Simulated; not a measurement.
# Zn: substituted relatives, part 2 of 3

What happens to the structure of Zn under Zn → Fe; Zn → Cu? Each swap replaces an element on all its sites; cell and atoms are relaxed again.

DFT PBEsol, scalar-relativistic, plane waves, PAW. Earlier steps stand in the parts before.

### Step 5. The relaxation (Fe)

File input.yaml:

```yaml
crystal:
  lattice:
    - [2.4296608225, 0.0, 0.0]
    - [-1.2148304112, 2.1041479949, 0.0]
    - [0.0, 0.0, 3.8399320947]
  atoms:
    - { symbol: Fe, position: [0.3333333333, 0.6666666667, 0.25] }
    - { symbol: Fe, position: [0.6666666667, 0.3333333333, 0.75] }
basis:
  ecutwfc: 420
kpoints:
  mp_grid: { grid: [18, 18, 12] }
hamiltonian:
  xc: pbesol
scf:
  occupations: { method: gaussian, width: 0.1 }
output:
  forces: true
  stress: true
  eigenvalues: true
relax:
  adjacent_minimum: "off"
  f_tol: 0.01
  max_steps: 60
  cell: { stress_tol: 0.1 }
```

Started as:

```sh
> dft run input.yaml --threads 1 --pin off --max-ram 2560MiB --backend cpu --events-out ev --progress --plain --runs-dir out
```

The program printed (excerpt; [...] marks lines left out):

```text
Warning: RAYON_NUM_THREADS=1 ignored (pool sized by the plan → 1); use --threads N
[...]
Pseudopotentials: kind: paw
Pseudopotential: Fe, paw, valence charge 16, recommended cutoff 420 eV (normal), Fe.paw
Functional definition: PBEsol
[...]
Crystal: 2 atoms, lattice volume = 19.631 Å³
Basis set: ecut = 420 eV, 391 PW (Γ), exchange–correlation on 36×36×54 points (8 copies of the dense FFT grid, shifted against one another)
[...]
  F+E_penalty+E_count = -8897.75671193 eV   max|allowed force component| = 3.007e-17 eV/Å   (the final SCF, on the basis selected at the relaxed cell)
  cell:  # Å, volume = 19.6281 Å³
    - [2.428930098410634, -2.8858779889514514e-11, 0.0]
    - [-1.2144650491803244, 2.103515169254675, 0.0]
    - [0.0, 0.0, 3.8416472237591552]
  atoms:
    - { symbol: Fe, position: [0.3333333333333332, 0.6666666666666664, 0.24999999999999994] }
    - { symbol: Fe, position: [0.6666666666666665, 0.33333333333333326, 0.7499999999999999] }
```

It took 12 s on 1 thread of Intel Xeon 6975P-C (Granite Rapids), shared host; peak memory 0.44 GiB.

The steps of the relaxation:

| step | E - E(step 1) (eV/cell) | largest force component (eV/Å) | pressure (GPa) | volume (Å³) |
| --- | --- | --- | --- | --- |
| 1 | 0.0000 | 0.0000 | -0.05 | 19.63 |
| 2 | 0.0000 | 0.0000 | -0.02 | 19.63 |
| 3 | 0.0000 | 0.0000 | 0.00 | 19.63 |
| 4 | 0.0000 | 0.0000 | 0.00 | 19.63 |

Step 1 is the start. Step 4 repeats the geometry before it on a plane-wave basis chosen anew for that cell, so its energy need not be comparable with the rows above.

|  | before | after | change |
| --- | --- | --- | --- |
| a (Å) | 2.430 | 2.429 | 0.0 % |
| b (Å) | 2.430 | 2.429 | 0.0 % |
| c (Å) | 3.840 | 3.842 | 0.0 % |
| volume (Å³/atom) | 9.82 | 9.81 | 0.0 % |
| shortest distance (Å) | 2.378 | 2.378 | 0.0 % |
| space group (0.01 Å) | P6_3/mmc | P6_3/mmc | same |

The run keeps the 24 symmetry operations of the start, so it could not have lowered the symmetry.

### Step 6. The substitution Zn → Cu

Cu starts from the relaxed positions of Zn, with all lengths scaled by 1.054, a guess from tabulated radii.

### Step 7. Quick check of gap, pressure and forces (Cu)

File input.yaml:

```yaml
crystal:
  lattice:
    - [2.7328678215, 0.0, 0.0]
    - [-1.3664339107, 2.3667329586, 0.0]
    - [0.0, 0.0, 5.1593341462]
  atoms:
    - { symbol: Cu, position: [0.3333333333, 0.6666666667, 0.25] }
    - { symbol: Cu, position: [0.6666666667, 0.3333333333, 0.75] }
basis:
  ecutwfc: 420
kpoints:
  mp_grid: { grid: [6, 6, 4] }
hamiltonian:
  xc: pbesol
scf:
  occupations: { method: gaussian, width: 0.1 }
output:
  forces: true
  stress: true
  eigenvalues: true
```

Started as:

```sh
> dft run input.yaml --threads 1 --pin off --max-ram 2560MiB --backend cpu --events-out ev --progress --plain --runs-dir out
```

The program printed (excerpt; [...] marks lines left out):

```text
Warning: RAYON_NUM_THREADS=1 ignored (pool sized by the plan → 1); use --threads N
[...]
[... 1 set-up line as earlier in the session ...]
Pseudopotential: Cu, paw, valence charge 19, recommended cutoff 420 eV (normal), Cu.paw
[... 1 set-up line as earlier in the session ...]
[...]
Crystal: 2 atoms, lattice volume = 33.370 Å³
Basis set: ecut = 420 eV, 659 PW (Γ), exchange–correlation on 40×40×72 points (8 copies of the dense FFT grid, shifted against one another)
[...]
Entropy (-TS):   -0.010806 eV (-5.403 meV/atom)
Fermi energy:    10.452504 eV
[...]
--- Forces (eV/Å), atoms counted from 1 ---
  atom   1  Cu     0.00000000    -0.00000000    -0.00000000
  atom   2  Cu    -0.00000000     0.00000000     0.00000000
[...]
--- Stress (GPa, compression-positive) ---
      -21.207961      -0.000000      -0.000000
       -0.000000     -21.207961       0.000000
       -0.000000       0.000000     -24.516005
  P = ⅓ Tr σ = -22.3106 GPa (-223.106 kbar)
--- Band table (eV; the first three rows and the last of 21) ---
[... band rows left out ...]
[...]
```

Wall time 0.56 s (1 thread of Intel Xeon 6975P-C (Granite Rapids), shared host); peak memory 0.34 GiB.

From the probe: pressure -22.3 GPa, largest force 0.00 eV/Å, gap on this mesh none (metal). With stress or forces this large, a rough relaxation on a coarse mesh goes ahead of the careful one.

### Step 8. Coarse relaxation (Cu)

input.yaml, as its differences from that of step 7:

```diff
@@ -11,3 +11,3 @@
 kpoints:
-  mp_grid: { grid: [6, 6, 4] }
+  mp_grid: { grid: [12, 12, 4] }
 hamiltonian:
@@ -20 +20,6 @@
   eigenvalues: true
+relax:
+  adjacent_minimum: "off"
+  f_tol: 0.05
+  max_steps: 60
+  cell: { stress_tol: 0.5 }
```

Started as:

```sh
> dft run input.yaml --threads 1 --pin off --max-ram 2560MiB --backend cpu --events-out ev --progress --plain --runs-dir out
```

The program printed:

```text
Warning: RAYON_NUM_THREADS=1 ignored (pool sized by the plan → 1); use --threads N
[... 6 set-up lines as earlier in the session ...]
Crystal: 2 atoms, lattice volume = 33.370 Å³
Basis set: ecut = 420 eV, 659 PW (Γ), exchange–correlation on 40×40×72 points (8 copies of the dense FFT grid, shifted against one another)
Bands: 23, of which v1, the nominal top of the filled ones, is band 19 counted from 1 (18 counted from 0)
[... 2 set-up lines as earlier in the session ...]
k-points: 57 of 576
Non-local potential: Cu, projectors of the file, l = 0: 3, l = 1: 2, l = 2: 3, l = 3: 1
[... 1 set-up line as earlier in the session ...]
PAW frozen core: Cu, regenerated for the run's functional, and the local potential with it (the file was generated under x = pbe(κ = 0.804, μ = 0.2195149727645171), c = pbe(β = 0.06672455060314922))
PAW one-centre angular grid: Cu, 590 points (default); XC on 64 Gauss nodes
Initial density: superposition of atomic densities (neutral atoms: chi_scale 0, normalization atom), corrected by the library's trained network
[... 2 set-up lines as earlier in the session ...]
SCF iter   1: F=—  HF=-13176.304143 eV  |F-HF|=—  |Δ(HF+E_count)|=         —  Δρ=2.20e-2  dr2=9.23e-2  ethr=1.77e-3  ⟨swp⟩=4.4  Hψ=4774  notcnv=0
preconditioner: auto → Kerker (q_TF=auto, 2.788 Å⁻¹)  [metal: Δε(μ)=0.073 eV  Ē_g=8.283 eV  σ=0.100 eV  W_gap=0.39  n_scr=10 (ndim 8)  ℏωp=30.2 eV  f_vac=0.000  D(μ)=1.41/eV (n_scr^D=10)]
SCF iter   2: F=—  HF=-13176.287999 eV  |F-HF|=—  |Δ(HF+E_count)|=   1.61e-2  Δρ=2.98e-3  dr2=2.51e-3  ethr=2.43e-4  ⟨swp⟩=2.5  Hψ=2461  notcnv=0  defer=12
SCF iter   3: F=—  HF=-13176.287166 eV  |F-HF|=—  |Δ(HF+E_count)|=   8.33e-4  Δρ=2.49e-3  dr2=1.74e-3  ethr=6.61e-6  ⟨swp⟩=1.4  Hψ=1634  notcnv=0  defer=12
SCF iter   4: F=—  HF=-13176.286631 eV  |F-HF|=—  |Δ(HF+E_count)|=   5.35e-4  Δρ=3.22e-4  dr2=2.95e-5  ethr=4.59e-6  ⟨swp⟩=2.4  Hψ=1909  notcnv=0  defer=12
SCF iter   5: F=—  HF=-13176.286672 eV  |F-HF|=—  |Δ(HF+E_count)|=   4.10e-5  Δρ=8.50e-5  dr2=2.60e-6  ethr=7.75e-8  ⟨swp⟩=2.0  Hψ=1990  notcnv=0  defer=12
SCF iter   6: F=—  HF=-13176.286672 eV  |F-HF|=—  |Δ(HF+E_count)|=   6.47e-8  Δρ=2.47e-5  dr2=2.52e-7  ethr=6.84e-9  ⟨swp⟩=1.0  Hψ=1298  notcnv=0  defer=12
SCF iter   7: F=-13176.286672 eV  HF=-13176.286672 eV  |F-HF|=8.35e-10  |Δ(HF+E_count)|=   4.45e-8  Δρ=5.66e-6  dr2=9.25e-9  ethr=2.63e-10  ⟨swp⟩=4.7  Hψ=4630  notcnv=0
SCF 1 converged in 7 iterations: F = -13176.286672 eV  dr2 = 9.25e-9
relax step   1: F+E_penalty+E_count = -13176.28667167 eV  Δ(F+E_penalty+E_count) = +0.000e0 eV  max|allowed force component| = 8.095e-18 eV/Å  Δτ_max = 0.0000 Å  P = -22.958 GPa  Ω = 33.370 Å³  (7 SCF iters, dr2 threshold 1.00e-7 eV, accepted)
Crystal: 2 atoms, lattice volume = 29.607 Å³
Basis set: ecut = 420 eV, 575 PW (Γ), exchange–correlation on 40×40×72 points (8 copies of the dense FFT grid, shifted against one another)
Initial density: handed on by an earlier stage of this run
Initial wavefunctions: those handed on with the density
iter 1 solved again at ethr=9.47e-4 eV; its pass at ethr=3.10e-3 eV (dr2=3.60e-1 eV) is discarded
SCF iter   1: F=—  HF=-13176.890280 eV  |F-HF|=—  |Δ(HF+E_count)|=         —  Δρ=4.32e-2  dr2=3.61e-1  ethr=9.47e-4  ⟨swp⟩=1.0  Hψ=6763  notcnv=0
preconditioner: auto → Kerker (q_TF=auto, 2.844 Å⁻¹)  [metal: Δε(μ)=0.021 eV  Ē_g=8.940 eV  σ=0.100 eV  W_gap=0.12  n_scr=10 (ndim 8)  ℏωp=32.0 eV  f_vac=0.000  D(μ)=1.76/eV (n_scr^D=22)]
SCF iter   2: F=—  HF=-13176.832942 eV  |F-HF|=—  |Δ(HF+E_count)|=   5.73e-2  Δρ=1.01e-2  dr2=2.84e-2  ethr=9.47e-4  ⟨swp⟩=2.1  Hψ=1981  notcnv=0
SCF iter   3: F=—  HF=-13176.824124 eV  |F-HF|=—  |Δ(HF+E_count)|=   8.82e-3  Δρ=6.09e-3  dr2=1.05e-2  ethr=7.47e-5  ⟨swp⟩=1.3  Hψ=1639  notcnv=0
SCF iter   4: F=—  HF=-13176.822186 eV  |F-HF|=—  |Δ(HF+E_count)|=   1.94e-3  Δρ=1.32e-3  dr2=3.46e-4  ethr=2.77e-5  ⟨swp⟩=2.5  Hψ=1834  notcnv=0
SCF iter   5: F=—  HF=-13176.822536 eV  |F-HF|=—  |Δ(HF+E_count)|=   3.50e-4  Δρ=2.28e-4  dr2=1.44e-5  ethr=9.11e-7  ⟨swp⟩=2.0  Hψ=2056  notcnv=0
SCF iter   6: F=—  HF=-13176.822542 eV  |F-HF|=—  |Δ(HF+E_count)|=   5.88e-6  Δρ=6.06e-5  dr2=1.03e-6  ethr=3.80e-8  ⟨swp⟩=2.0  Hψ=1812  notcnv=0
SCF iter   7: F=-13176.822541 eV  HF=-13176.822541 eV  |F-HF|=9.31e-9  |Δ(HF+E_count)|=   4.30e-7  Δρ=1.71e-5  dr2=7.63e-8  ethr=5.26e-10  ⟨swp⟩=5.3  Hψ=5966  notcnv=0
SCF 2 converged in 7 iterations: F = -13176.822541 eV  dr2 = 7.63e-8
relax step   2: F+E_penalty+E_count = -13176.82254141 eV  Δ(F+E_penalty+E_count) = -5.359e-1 eV  max|allowed force component| = 8.674e-18 eV/Å  Δτ_max = 0.0000 Å  P = -21.218 GPa  Ω = 29.607 Å³  energy of the carried Pulay correction = +1.678e-3 eV  (7 SCF iters, dr2 threshold 2.00e-7 eV, accepted)
Crystal: 2 atoms, lattice volume = 26.493 Å³
Basis set: ecut = 420 eV, 513 PW (Γ), exchange–correlation on 40×40×72 points (8 copies of the dense FFT grid, shifted against one another)
iter 1 solved again at ethr=8.37e-4 eV; its pass at ethr=3.10e-3 eV (dr2=3.18e-1 eV) is discarded
SCF iter   1: F=—  HF=-13177.282422 eV  |F-HF|=—  |Δ(HF+E_count)|=         —  Δρ=4.33e-2  dr2=3.19e-1  ethr=8.37e-4  ⟨swp⟩=1.0  Hψ=7379  notcnv=0
preconditioner: auto → Kerker (q_TF=auto, 2.897 Å⁻¹)  [metal: Δε(μ)=0.088 eV  Ē_g=9.833 eV  σ=0.100 eV  W_gap=0.41  n_scr=10 (ndim 8)  ℏωp=33.8 eV  f_vac=0.000  D(μ)=1.40/eV (n_scr^D=10)]
SCF iter   2: F=—  HF=-13177.229750 eV  |F-HF|=—  |Δ(HF+E_count)|=   5.27e-2  Δρ=9.88e-3  dr2=2.35e-2  ethr=8.37e-4  ⟨swp⟩=2.0  Hψ=2003  notcnv=0
SCF iter   3: F=—  HF=-13177.221437 eV  |F-HF|=—  |Δ(HF+E_count)|=   8.31e-3  Δρ=6.18e-3  dr2=9.32e-3  ethr=6.18e-5  ⟨swp⟩=2.0  Hψ=1979  notcnv=0
SCF iter   4: F=—  HF=-13177.219787 eV  |F-HF|=—  |Δ(HF+E_count)|=   1.65e-3  Δρ=1.36e-3  dr2=2.96e-4  ethr=2.45e-5  ⟨swp⟩=2.2  Hψ=1740  notcnv=0
SCF iter   5: F=—  HF=-13177.220163 eV  |F-HF|=—  |Δ(HF+E_count)|=   3.76e-4  Δρ=2.66e-4  dr2=1.34e-5  ethr=7.79e-7  ⟨swp⟩=2.0  Hψ=2396  notcnv=0
SCF iter   6: F=—  HF=-13177.220165 eV  |F-HF|=—  |Δ(HF+E_count)|=   2.33e-6  Δρ=8.52e-5  dr2=1.18e-6  ethr=3.54e-8  ⟨swp⟩=1.1  Hψ=1387  notcnv=0
SCF iter   7: F=-13177.220165 eV  HF=-13177.220165 eV  |F-HF|=7.74e-9  |Δ(HF+E_count)|=   1.13e-7  Δρ=1.65e-5  dr2=6.09e-8  ethr=5.26e-10  ⟨swp⟩=5.4  Hψ=6159  notcnv=0
SCF 3 converged in 7 iterations: F = -13177.220165 eV  dr2 = 6.09e-8
relax step   3: F+E_penalty+E_count = -13177.22016515 eV  Δ(F+E_penalty+E_count) = -3.976e-1 eV  max|allowed force component| = 3.180e-17 eV/Å  Δτ_max = 0.0000 Å  P = -16.205 GPa  Ω = 26.493 Å³  energy of the carried Pulay correction = +3.226e-3 eV  (7 SCF iters, dr2 threshold 2.00e-7 eV, accepted)
[... 12 lines left out ...]
relax step   4: F+E_penalty+E_count = -13177.44643760 eV  Δ(F+E_penalty+E_count) = -2.263e-1 eV  max|allowed force component| = 2.082e-17 eV/Å  Δτ_max = 0.0000 Å  P = -8.234 GPa  Ω = 24.130 Å³  energy of the carried Pulay correction = +4.511e-3 eV  (7 SCF iters, dr2 threshold 2.00e-7 eV, accepted)
[... 11 lines left out ...]
relax step   5: F+E_penalty+E_count = -13177.52133674 eV  Δ(F+E_penalty+E_count) = -7.490e-2 eV  max|allowed force component| = 2.226e-17 eV/Å  Δτ_max = 0.0000 Å  P = -1.722 GPa  Ω = 22.875 Å³  energy of the carried Pulay correction = +5.232e-3 eV  (6 SCF iters, dr2 threshold 2.00e-7 eV, accepted)
[... 12 lines left out ...]
relax step   6: F+E_penalty+E_count = -13177.52339767 eV  Δ(F+E_penalty+E_count) = -2.061e-3 eV  max|allowed force component| = 1.012e-17 eV/Å  Δτ_max = 0.0000 Å  P = +0.427 GPa  Ω = 22.572 Å³  energy of the carried Pulay correction = +5.412e-3 eV  (6 SCF iters, dr2 threshold 2.00e-7 eV, accepted)
[... 12 lines left out ...]
relax step   7: F+E_penalty+E_count = -13177.52361003 eV  Δ(F+E_penalty+E_count) = -2.124e-4 eV  max|allowed force component| = 2.255e-17 eV/Å  Δτ_max = 0.0000 Å  P = +0.040 GPa  Ω = 22.623 Å³  energy of the carried Pulay correction = +5.381e-3 eV  (6 SCF iters, dr2 threshold 2.00e-7 eV, accepted)
Basis set: ecut = 420 eV, 451 PW (Γ), exchange–correlation on 36×36×60 points (8 copies of the dense FFT grid, shifted against one another)
Initial wavefunctions: pseudopotential atomic-orbital guess (no wavefunctions were taken with the density)
iter 1 solved again at ethr=6.25e-8 eV; its pass at ethr=3.10e-3 eV (dr2=2.38e-5 eV) is discarded
SCF iter   1: F=—  HF=-13177.518366 eV  |F-HF|=—  |Δ(HF+E_count)|=         —  Δρ=6.35e-4  dr2=2.13e-5  ethr=6.25e-8  ⟨swp⟩=3.0  Hψ=8418  notcnv=0
preconditioner: auto → none  [metal: Δε(μ)=0.083 eV  Ē_g=11.175 eV  σ=0.100 eV  W_gap=0.42  n_scr=8 (ndim 8)  ℏωp=36.6 eV  f_vac=0.000  D(μ)=1.55/eV (n_scr^D=22)]
SCF iter   2: F=—  HF=-13177.518365 eV  |F-HF|=—  |Δ(HF+E_count)|=   8.90e-7  Δρ=5.01e-4  dr2=2.49e-5  ethr=5.61e-8  ⟨swp⟩=2.0  Hψ=2297  notcnv=0
SCF iter   3: F=—  HF=-13177.518367 eV  |F-HF|=—  |Δ(HF+E_count)|=   1.35e-6  Δρ=2.35e-4  dr2=6.50e-6  ethr=5.61e-8  ⟨swp⟩=2.0  Hψ=1758  notcnv=0
SCF iter   4: F=—  HF=-13177.518362 eV  |F-HF|=—  |Δ(HF+E_count)|=   4.56e-6  Δρ=2.21e-5  dr2=2.91e-8  ethr=1.71e-8  ⟨swp⟩=2.0  Hψ=1894  notcnv=0
SCF iter   5: F=—  HF=-13177.518373 eV  |F-HF|=—  |Δ(HF+E_count)|=   1.04e-5  Δρ=1.30e-6  dr2=1.51e-10  ethr=7.65e-11  ⟨swp⟩=2.7  Hψ=2497  notcnv=0
SCF iter   6: F=-13177.518373 eV  HF=-13177.518373 eV  |F-HF|=0.00e0  |Δ(HF+E_count)|=  2.73e-11  Δρ=9.29e-8  dr2=4.08e-13  ethr=1.00e-12  ⟨swp⟩=2.3  Hψ=4191  notcnv=0
SCF 8 converged in 6 iterations: F = -13177.518373 eV  dr2 = 4.08e-13
relax step   8: F+E_penalty+E_count = -13177.51837251 eV  Δ(F+E_penalty+E_count) = +5.238e-3 eV  max|allowed force component| = 2.660e-17 eV/Å  Δτ_max = 0.0000 Å  P = +0.028 GPa  Ω = 22.623 Å³  stress off target by 7.88e-2 GPa  SCF on the basis re-selected at this cell (its energy is not comparable with the rows above)  (6 SCF iters)
basis re-selected at this cell: Δ(F+E_penalty+E_count) = +5.238e-3 eV, ΔP = -0.012 GPa vs the last step (what re-selecting the basis moved, of the pressure what is left beyond the Pulay correction that the steps carried, after the strain that the cell walked since its last selection, with what the two solves' SCF thresholds leave and, on support functions, any second-order correction that the steps lacked; it is no measure of the basis error at this ecutwfc). The dense FFT grid was sized anew with the basis: this SCF ran on 18×18×30 points, the steps before it on 20×20×36, so part of this shift can come from that change (see relax.cell in the input reference). This SCF's stress stands 7.88e-2 GPa from its target on what of the cell is left free (relax.cell.stress_tol is 5.00e-1 GPa) and its largest allowed force component is 2.66e-17 eV/Å (relax.f_tol is 5.00e-2 eV/Å): within both
SCF converged after 6 iterations
Free energy (F): -13177.518373 eV
Harris-Foulkes:  -13177.518373 eV  (|F-HF|=0.00e0)
Internal energy: -13177.510634 eV  (E = F + TS)
E sigma→0 (E₀):  -13177.514503 eV
Entropy (-TS):   -0.007739 eV (-3.869 meV/atom)
Fermi energy:    17.390521 eV
--- Per-component energies (eV) ---
  E_band       = -691.368124
  E_kinetic    = 601.217124
  E_local      = -7939.012986  (includes V_loc(G=0)·N_el)
  E_nonlocal   = 781.812234
  E_hartree    = 3496.369394
  E_xc         = -178.832278
  E_vxc        = -231.817724  (∫ρ·V_xc dr)
  E_paw        = -3251.301414  (= ΣΔE_a)
  E_vpaw       = -896.306081  (= ΣTr[D̂ρ^β])
  E_aug_tail   = 0.000494  (compensation charges beyond the density's cutoff)
  E_ewald      = -6688.175606
  E_core_change = 0.412404  (= ΣΔE_core)
  E_smearing   = -0.007739  (= −TS)
  E_closure    = -0.000000  (closes the sum)
  Σ components = -13177.518373   (vs F -13177.518373, Δ=0.00e0)
--- Forces (eV/Å), atoms counted from 1 ---
  atom   1  Cu     0.00000000    -0.00000000     0.00000000
  atom   2  Cu    -0.00000000    -0.00000000    -0.00000000
  max |Σ_I F_I| component: 4.63e-18 eV/Å
--- Stress (GPa, compression-positive) ---
        0.078770      -0.000000      -0.000000
       -0.000000       0.078770      -0.000000
       -0.000000      -0.000000      -0.073813
  P = ⅓ Tr σ = 0.0279 GPa (0.279 kbar)
--- Band table (eV; the first three rows and the last of 57) ---
  k-point 0: bands = ["-94.8435", "-94.8264", "-52.4247", "-52.3125", "-52.3125", "-52.2960", "-52.2932", "-52.2932", "7.7477", "12.1616", "14.3704", "14.4413", "14.4413", "14.6675", "14.6675", "14.9753", "14.9753", "15.7844", "15.7844", "16.3149", "21.4774", "39.2155", "39.7516"]
  k-point 1: bands = ["-94.8409", "-94.8289", "-52.4060", "-52.3149", "-52.3096", "-52.3096", "-52.2960", "-52.2960", "8.3293", "11.6957", "14.2599", "14.3712", "14.3712", "14.5619", "14.5619", "14.7497", "15.2001", "15.2001", "15.7422", "15.7422", "24.6269", "36.7422", "39.3374"]
  k-point 2: bands = ["-94.8350", "-94.8350", "-52.3606", "-52.3606", "-52.3028", "-52.3028", "-52.3028", "-52.3028", "9.9347", "9.9347", "14.1045", "14.1045", "14.3976", "14.3976", "14.3976", "14.3976", "15.5436", "15.5436", "15.5436", "15.5436", "30.2758", "30.2758", "39.9182"]
  k-point 56: bands = ["-94.8222", "-94.8222", "-52.3977", "-52.3977", "-52.3715", "-52.3715", "-52.3212", "-52.3212", "13.4164", "13.4164", "13.5221", "13.5221", "14.0827", "14.0827", "14.9709", "14.9709", "15.8113", "15.8113", "21.6346", "21.6346", "23.1784", "23.1784", "24.6728"]
--- Relaxed structure (7 steps of the walk, 7 accepted, 1 SCFs on fresh bases) ---
  F+E_penalty+E_count = -13177.51837251 eV   max|allowed force component| = 2.660e-17 eV/Å   (the final SCF, on the basis selected at the relaxed cell)
  cell:  # Å, volume = 22.6231 Å³
    - [2.5195613313820613, -2.6614302059281715e-11, -1.4182713137314573e-17]
    - [-1.2597806656679817, 2.1820041193831146, 7.091356568527542e-18]
    - [-2.6775300144229386e-17, 1.2859844564928018e-35, 4.1150090183128025]
  atoms:
    - { symbol: Cu, position: [0.33333333333333337, 0.6666666666666667, 0.25000000000000006] }
    - { symbol: Cu, position: [0.6666666666666667, 0.33333333333333337, 0.7500000000000001] }
```

It took 9.4 s on 1 thread of Intel Xeon 6975P-C (Granite Rapids), shared host; peak memory 0.37 GiB.

Step by step:

```csv
step,E - E(step 1) (eV/cell),largest force component (eV/Å),pressure (GPa),volume (Å³)
1,0.0000,0.0000,-22.96,33.37
2,-0.5359,0.0000,-21.22,29.61
3,-0.9335,0.0000,-16.21,26.49
4,-1.1598,0.0000,-8.23,24.13
5,-1.2347,0.0000,-1.72,22.87
6,-1.2367,0.0000,0.43,22.57
7,-1.2369,0.0000,0.04,22.62
8,-1.2317,0.0000,0.03,22.62
```

Step 1 is the start. Step 8 repeats the geometry before it on a plane-wave basis chosen anew for that cell, so its energy need not be comparable with the rows above.

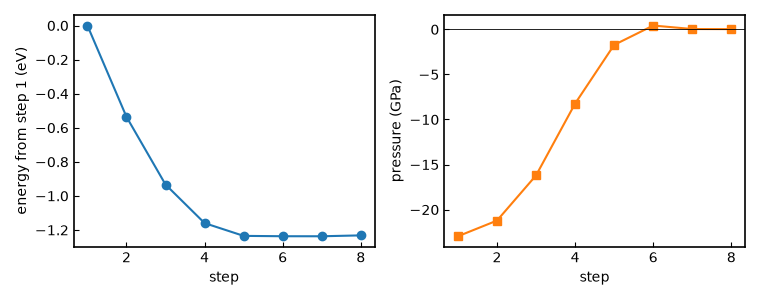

Energy and pressure along the relaxation.

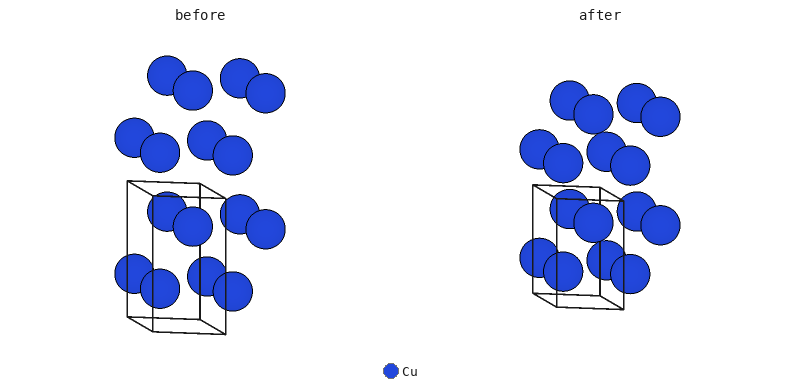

The structure before (left) and after (right) the relaxation, drawn at the same scale.

|  | before | after | change |
| --- | --- | --- | --- |
| a (Å) | 2.733 | 2.520 | -7.8 % |
| b (Å) | 2.733 | 2.520 | -7.8 % |
| c (Å) | 5.159 | 4.115 | -20.2 % |
| volume (Å³/atom) | 16.69 | 11.31 | -32.2 % |
| shortest distance (Å) | 2.733 | 2.520 | -7.8 % |
| space group (0.01 Å) | P6_3/mmc | P6_3/mmc | same |

The run keeps the 24 symmetry operations of the start, so it could not have lowered the symmetry.

(Part 2 of 3 ends here.)
